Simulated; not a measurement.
# O_F (−1) in a 54-atom cell of LiF (Fm-3m), part 2 of 2

Wanted: the geometry of O_F at charge −1 in LiF (Fm-3m), and the states that it brings. We take a cell of 54 host atoms with 1 F taken out and 1 O put in.

Plane-wave PAW DFT, PBEsol; relaxation and single points of a defect supercell at fixed charge in a uniform background.

So far: The starting structure; Relaxation, PBEsol.

## Step 3: Single point on the relaxed structure

Level of this step: plane-wave PAW DFT, PBEsol; single point of a charged defect supercell on the structure relaxed with PBEsol; PAW set soft_1.

The relaxed structure is kept and the sampling changed to a 2×2×2 shifted mesh. This run also reports how far each state near the gap is spread.

The sampling is now a 2×2×2 shifted mesh.

File qm1.point/input.yaml:

```yaml
crystal:
  checkpoint: "../qm1.relax.run"
  host: checkpoint
total_charge: -1
basis:
  ecutwfc: 420
  xc_grid: 2
hamiltonian:
  xc: pbesol
  pseudopotentials: { kind: paw, paw: { folder: soft_1 }, xc_functional: pbe }
kpoints:
  mp_grid: { grid: [2, 2, 2], shift: [0.5, 0.5, 0.5] }
scf:
  occupations: { method: fermi_dirac, width: 0.01 }
  max_iter: 60
output:
  forces: true
  eigenvalues: true
  charged_corrections:
    epsilon: 2.09
    static_epsilon: 9.46
    defect_position: [0.5, 0.5, 0.5]
  eigenstates: { localisation: true }
  populations: true
  band_densities: [{ bands: [v1, v1] }, { bands: [c1, c1] }]
  write_density: true
  write_potential: true
  volumetric_format: npy
  elf: true
checkpoint:
  read: "../qm1.relax.run"
  write: "../qm1.point.run"
  compress: false
  write_wavefunctions: false
  write_every: 100000
```

Launch:

```console
> dft run input.yaml --threads 4 --pin off --max-ram 7536MiB --backend cpu --events-out ev --progress --plain --runs-dir out
```

Numbers of over 12 decimals in the logs are rounded to 6 here.

What it wrote:

```text
[...]
crystal.checkpoint: the structure is that of <dir>, a `relax` run, at its step 4: its result, under pbesol at a charge of -1 e; 54 atoms read, 0 with a starting moment; crystal.structure_sha256 for this input is
[...]
Crystal: 54 atoms, lattice volume = 434.138 Å³
Basis set: ecut = 420 eV, 8441 PW (Γ), exchange–correlation on 120×120×120 points (8 copies of the dense FFT grid, shifted against one another)
Bands: 189, of which v1, the nominal top of the filled ones, is band 135 counted from 1 (134 counted from 0)
Symmetry: 1 space group operations
[...]
k-points: 4 of 8 (time reversal used)
[...]
Stability of the state it starts from, as read at its close in the unpolarized treatment: not read negative (Ritz values of 1 − χ₀K, real part plus size of imaginary part, from 1.0 to 1.7, by its mixing steps under no symmetry)
[...]
iter 1 solved again at ethr=1.10e-6 eV; its pass at ethr=3.10e-3 eV (dr2=2.96e-3 eV) is discarded
[...]
SCF iter   6: F=-26929.891347 eV  HF=-26929.891347 eV  |F-HF|=1.86e-9  |Δ(HF+E_count)|=   2.03e-7  Δρ=1.68e-6  dr2=8.08e-9  ethr=3.70e-11  ⟨swp⟩=17.5  Hψ=4936  notcnv=0
SCF 1 converged in 6 iterations: F = -26929.891347 eV  dr2 = 8.08e-9
[...]
SCF converged after 6 iterations
Free energy (F): -26929.891347 eV
[...]
Internal energy: -26929.891347 eV  (E = F + TS)
E sigma→0 (E₀):  -26929.891347 eV
Fermi energy:    7.087602 eV
[...]
--- Forces (eV/Å), atoms counted from 1 ---
  atom   1  Li     0.00104736    -0.00091459     0.00084250
  atom   2  F      0.00104743    -0.00059606    -0.00009521
  [... 7 atoms left out ...]
  atom  10  F      0.00026922     0.00486266     0.00396652
  [... 5 atoms left out ...]
  atom  16  F     -0.00353502     0.00351173     0.00027141
  [... 11 atoms left out ...]
  atom  28  O      0.00213431    -0.00063568     0.00115521
  atom  29  Li    -0.00479187    -0.00233666    -0.00091259
  [... 2 atoms left out ...]
  atom  32  F      0.00026483     0.00385240    -0.00297307
  atom  33  Li    -0.00467737    -0.00026903    -0.00109623
  [... 1 atom left out ...]
  atom  35  Li    -0.00028461     0.00352997     0.00382617
  [... 9 atoms left out ...]
  atom  45  Li    -0.00056433    -0.00309770    -0.00558448
  [... 1 atom left out ...]
  atom  47  Li     0.00363210     0.00023732     0.00260834
  [... 3 atoms left out ...]
  atom  51  Li     0.00527868     0.00225594     0.00044598
  [... 3 atoms left out ...]
  max |Σ_I F_I| component: 2.58e-6 eV/Å
--- Charged-cell corrections in eV (Makov–Payne, q = -1.000 e, ε = 2.090 of the electrons, 9.460 with the ions) ---
[...]
E_corr1          = +1.314032  (monopole, q²α_M/2εL)
  F Makov-Payne    = n/a  (the rows are of the electrons' constant alone; dft place-levels tells what screens the charge)
[...]
--- Band table (eV) ---
[...]
[... further k-points left out ...]
--- Löwdin populations: 54 sites ---
  site symbol       q [e]
     0     Li      2.2261
     1      F      7.7231
  [... 7 atoms left out ...]
     9      F      7.7227
  [... 5 atoms left out ...]
    15      F      7.7227
  [... 11 atoms left out ...]
    27      O      7.3684
    28     Li      2.2382
  [... 2 atoms left out ...]
    31      F      7.7227
    32     Li      2.2382
  [... 1 atom left out ...]
    34     Li      2.2382
  [... 9 atoms left out ...]
    44     Li      2.2382
  [... 1 atom left out ...]
    46     Li      2.2382
  [... 3 atoms left out ...]
    50     Li      2.2382
  [... 3 atoms left out ...]
  spilling = 0.006376 (of n_electrons = 270.000000)
--- Band densities, each state counted as filled ---
  window                                       electrons  max residual (eV)  cut levels
  bands: [v1, v1]                               2.000000             1.7e-9           1
  bands: [c1, c1]                               2.000000             2.4e-4           0
```

Run time: 27 s. Hardware: 4 threads of Arm Neoverse V1, shared host; peak memory 1.7 GiB; 97 s of CPU time.

Reading the cycles: dr2 is the Hartree energy of the density residual (eV), the measure of convergence; HF is the Harris–Foulkes estimate of the energy, which meets the free energy F at convergence.

Under PBEsol at a 2×2×2 shifted mesh the largest force component on this structure is 0.01 eV/Å.

From eigenstates.tsv, first k-point; energies on the run's zero. The participation number counts the atoms that a state is spread over, of 54; bands count from 0.

```
spin  band  energy (eV)  occupation  participation  largest share on  share
both   129        0.822        2.00           20.5               F18   0.08
both   130        0.897        2.00           23.6               F42   0.07
both   131        0.897        2.00           23.6               F38   0.07
both   132        3.917        2.00            1.8               O28   0.74
both   133        3.953        2.00            1.8               O28   0.73
both   134        3.954        2.00            1.8               O28   0.73
both   135       10.212        0.00           52.2               Li1   0.03
both   136       11.248        0.00           52.3               Li1   0.02
both   137       11.624        0.00           49.4               F54   0.03
both   138       11.701        0.00           45.3                F6   0.04
both   139       11.701        0.00           45.3               F42   0.04
```

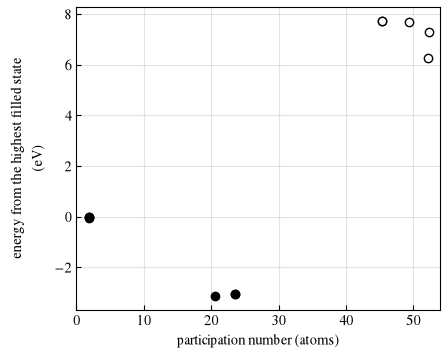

States next to the filling edge at the first k-point: energy against spread. Filled marks are occupied, open marks empty.

Under PBEsol at the first k-point of a 2×2×2 shifted mesh, the highest filled state is spread over 2 of 54 atoms, and the lowest empty one, 6.26 eV above it, is spread over 52 of 54 atoms.

Valence electrons by atom (Löwdin), nearest atoms first, with the excess over far atoms of the same element, which can also hold differences between inequivalent host sites (the log counts sites from 0):

```
atom  distance from the centre (Å)  electrons  excess
 O28                          0.00      7.368       -
Li33                          1.85      2.238   0.014
Li35                          1.85      2.238   0.014
Li29                          1.85      2.238   0.014
Li51                          1.85      2.238   0.014
Li45                          1.86      2.238   0.014
Li47                          1.86      2.238   0.014
 F16                          2.88      7.723   0.001
```

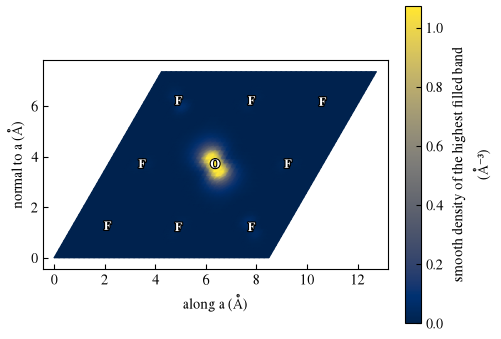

Smooth density of the highest filled band in the ac plane at fractional y = 0.500, through the centre, with atoms of F and O within 0.45 Å of it.

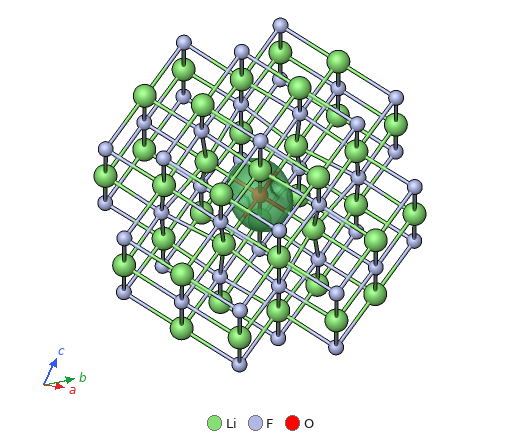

Surface of smooth density of the highest filled band = 0.092 Å⁻³, which holds about 70 % of the integral of its size. Atoms within 5.5 Å of the centre are drawn.

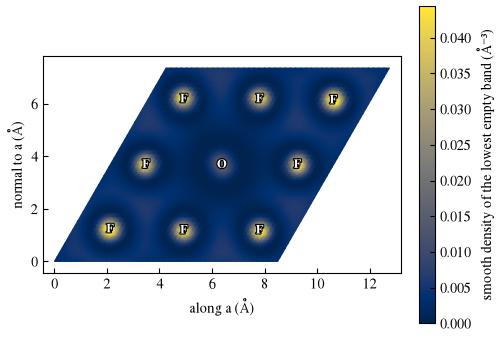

Smooth density of the lowest empty band in the ac plane at fractional y = 0.500, through the centre, with atoms of F and O within 0.45 Å of it.

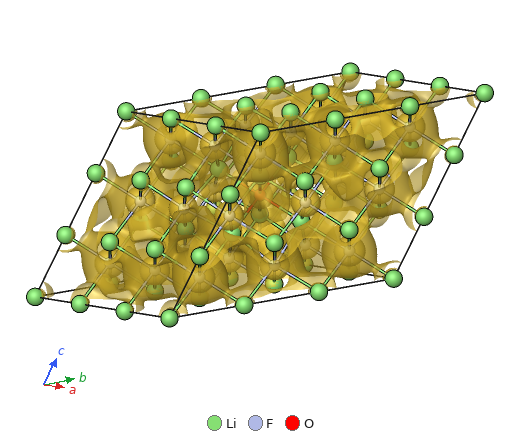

Surface of smooth density of the lowest empty band = 0.0046 Å⁻³, which holds about 70 % of the integral of its size. Bonds to atoms that aren't drawn are left out.

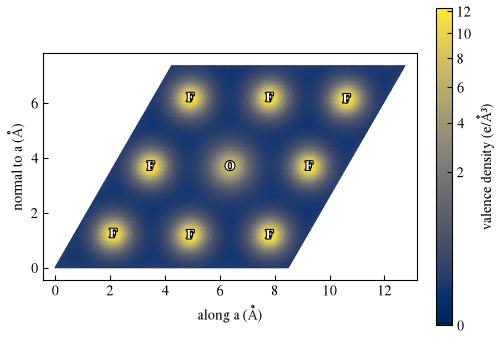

Valence density in the ac plane at fractional y = 0.500, through the centre, with atoms of F and O within 0.45 Å of it. It is the smooth field of the valence electrons, not physical close to the nuclei. The colour scale is stretched toward low values.

From the caveats of place-levels on the PBEsol run of this state at a 2×2×2 shifted mesh, each cut to its opening words:

- charge −1: its alignment with the host at atomic sites is doubtful: the cell is too small to show whether the defect's potential has decayed: take a larger one

## Step 4: Summary of results

| Property | Result |
| --- | --- |
| charge | −1 |
| total moment | none, the run has no spin polarisation |
| energy gained in the first finished relaxation of this state as set up | 1.09 eV, from the randomly displaced start |
| largest displacement from the ideal sites | 0.15 Å |
| neighbours of O28 | Li 1.85, Li 1.85, Li 1.85, Li 1.85, Li 1.85, Li 1.85 Å |
| correction by place-levels, image charge and alignment (PBEsol) | 0.32 eV |
| move of O28 off its site | 0.00 Å |
| highest filled state at the first k-point | spread over 2 of 54 atoms |
| lowest empty state at the first k-point | 6.26 eV above it, spread over 52 of 54 atoms |

What this shows: At charge −1 the cell relaxes by 1.09 eV from its start (a figure that depends in part on that start) in its first finished relaxation; after the last one (PBEsol) atoms stand up to 0.15 Å from the ideal sites; at the first k-point the highest filled state is spread over 2 of 54 atoms and the lowest empty one lies 6.26 eV above it. place-levels (PBEsol) holds charge −1 at 0 μB, and puts (0/−1) at 2.70 eV above the valence top, with a gap of 9.06 eV. The energy fell by 1.089 eV from the randomly displaced start; against the sites as typed, Li51 ends farthest off, by 0.15 Å, once the mean shift is taken out. Against a neutral run at the same places, place-levels reads the difference in charge as narrow (1.00 Å where it is widest against the cell, wide from 1.20 Å); the carrier so read can be that of either run. What this leaves open: the images are only 8.5 Å apart; PBEsol makes the gap too small and tends to spread out bound carriers.

[Logs are printed without paths, hosts, clocks, repeated set-up lines and the standing remarks that a program may print on its own settings, such as how far it seeks lower states.]

[Hosts, paths, dates, database ids (printed as entryN), source tags and the programs' standing remarks are cut or masked in the printed files.]

[A defect's name tells the site on which it was built; relaxed atoms can leave that site.]

[For some hosts the program warned that the k-mesh of the response run may be too coarse for force constants and the static dielectric constant; such warnings are not shown here.]
